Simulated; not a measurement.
# ZrSeS (P3m1): check of PAW against all-electron LAPW

Aim: a check of PAW against all-electron LAPW, for ZrSeS (P3m1), run from a script.

Program: an electronic-structure code, driven from Python. The levels of theory stand in the script. These are calculated values, not measurements.

**1. The system**

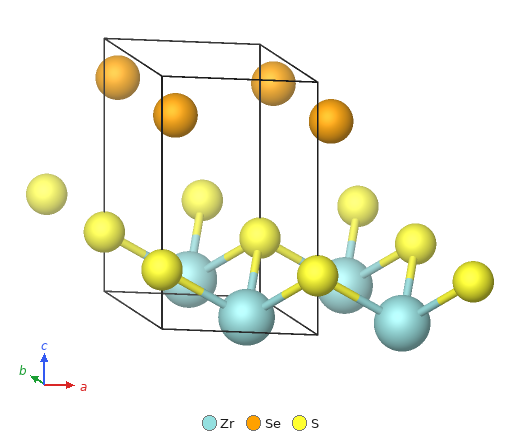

The starting structure, viewed slightly off an axis; zirconium light teal, selenium orange, sulfur yellow. 2×2×1 cells are drawn. Atoms on cell faces are repeated.

Input file zrses.cif:

```cif
data_ZrSeS
_cell_length_a 3.750024
_cell_length_b 3.750024
_cell_length_c 6.234821
_cell_angle_alpha 90.00000
_cell_angle_beta 90.00000
_cell_angle_gamma 120.00000
_symmetry_space_group_name_H-M 'P 1'
_symmetry_Int_Tables_number 1
loop_
_symmetry_equiv_pos_as_xyz
'x, y, z'
loop_
_atom_site_label
_atom_site_type_symbol
_atom_site_fract_x
_atom_site_fract_y
_atom_site_fract_z
Zr1 Zr    0.666667    0.333333    0.012510
Se2 Se    0.333333    0.666667    0.753378
S3 S    0.000000    0.000000    0.234112
```

**2. Script**

The input, paw_lapw_zrses.py:

```python
"""PAW against all-electron LAPW for ZrSeS."""

import dft as az
from ase.io import read
import numpy as np

SETTINGS = {
    "functional": "PBEsol",
    "filling": "fermi_dirac",
    "smearing_width": 0.02,
    "kmesh": (6, 6, 4),
}


def count_gap(report):
    # lowest empty less highest filled band, counting bands; zero where they overlap
    return max(report.get("gap_by_band_count_ev") or 0.0, 0.0)

atoms = read("zrses.cif")
zrses = az.Crystal.from_ase(atoms)

calculation = (
    zrses.calculation()
    .functional(SETTINGS["functional"])
    .occupations(SETTINGS["filling"], width=SETTINGS["smearing_width"])
    .kpoints(*SETTINGS["kmesh"])
    .stress()
    .forces()
    .band_table()
)
variants = {
    "PAW": calculation.pseudopotentials("paw"),
    "LAPW": calculation.pseudopotentials("all_electron", lapw=True),
}
# totals differ by the cores that each treatment holds, so compare what does not depend on them
rows = []
for label, variant in variants.items():
    r = variant.run(threads=1).report
    levels = np.array(r["eigenvalues_ev"][0]) - r["fermi_energy_ev"]
    print(label, "levels at the first k-point near E_F:", np.round(levels[np.abs(levels) < 5], 3))
    rows.append((label, r["n_electrons"], np.trace(r["stress_gpa"]) / 3, float(np.abs(r["forces_ev_ang"]).max()), count_gap(r)))
for row in rows:
    print("; ".join(f"{name} = {round(v, 4) if isinstance(v, float) else v}" for name, v in zip(["treatment", "electrons in bands", "P GPa", "max force component eV/A", "gap by band count eV"], row)))
```

**3. The input behind the calls**

The engine receives this input (first run):

```yaml
crystal:
  lattice:
    - [3.750024, 0.0, 0.0]
    - [-1.875011999999999, 3.2476160488013357, 0.0]
    - [0.0, 0.0, 6.234821]
  atoms:
    - { symbol: Zr, position: [0.666667, 0.33333299999999993, 0.012509999999999999] }
    - { symbol: Se, position: [0.33333299999999993, 0.666667, 0.753378] }
    - { symbol: S, position: [0.0, 0.0, 0.23411200000000004] }
kpoints:
  mp_grid:
    grid: [6, 6, 4]
hamiltonian:
  xc: pbesol
  pseudopotentials:
    kind: paw
scf:
  occupations:
    method: fermi_dirac
    width: 0.02
output:
  forces: true
  stress: true
  eigenvalues: true
```

**4. Running it**

Run with:

```sh
python paw_lapw_zrses.py
```

Standard output:

```text
DeckWarning: the atoms were moved onto the symmetric positions of the space group found under crystal.symmetry.tolerance 1.0e-5 (fractional; no operation is sought that the atoms, as they stand in a round, miss by more than twice it, and no atom is moved by as much as it), and the run uses the moved positions. Before a round's move an operation carried an atom to 3.75e-6 Å from where it should [...]
DeckWarning: basis.ecutwfc = 420 eV, auto-derived from the records' recommended cutoffs: set by Zr (normal level)
PAW levels at the first k-point near E_F: [-4.782 -3.205 -3.205 -0.522 -0.304 -0.304  0.904  0.904  1.603  4.305]
LAPW levels at the first k-point near E_F: [-4.783 -3.205 -3.205 -0.523 -0.304 -0.304  0.905  0.905  1.604  4.305
  4.305  4.515]
treatment = PAW; electrons in bands = 34.0; P GPa = -2.378; max force component eV/A = 0.1829; gap by band count eV = 0.6134
treatment = LAPW; electrons in bands = 68.0; P GPa = -2.3634; max force component eV/A = 0.1812; gap by band count eV = 0.6138
```

(Warnings from the package without file and line, shortened.)

It took 43 s on 1 thread of Arm Neoverse V1, shared host; peak memory 0.59 GiB.

**5. What changed from run to run**

The engine's inputs for the other runs:

Run 2, against run 1:

```diff
@@ -16 +16,2 @@
-    kind: paw
+    kind: all_electron
+    lapw: {}
```

**6. The engine's runs**

The 2 runs, in the order started:

```tsv
run	potentials	energy (eV/atom)	pressure (GPa)	SCF cycles	CPU time (s)
1	paw	-3480.6929	-2.38	7	3.7
2	all_electron	-58267.5333	-2.36	10	38
```

Totals under unlike functionals or potentials can't be compared directly.

**7. What came out**

| quantity | value |
| --- | --- |
| runs compared | 2 |
| difference in pressure | 0.01 GPa |

In words: PAW gives -2.378 GPa and LAPW -2.363 GPa, 0.015 GPa apart. They took 3.7 and 38.2 s of processor time. Reading the output:
- No spin polarisation was allowed.
- The computed bands are complete only to about 3.6 eV above the Fermi level.
- In a crystal with a gap the Fermi level's place inside it depends on smearing and mesh.
- This cell is a computed structure, which may not be the phase found in nature.
- Pressure is positive in compression; the treatments may keep other shells as core, so totals and counts of electrons can differ.
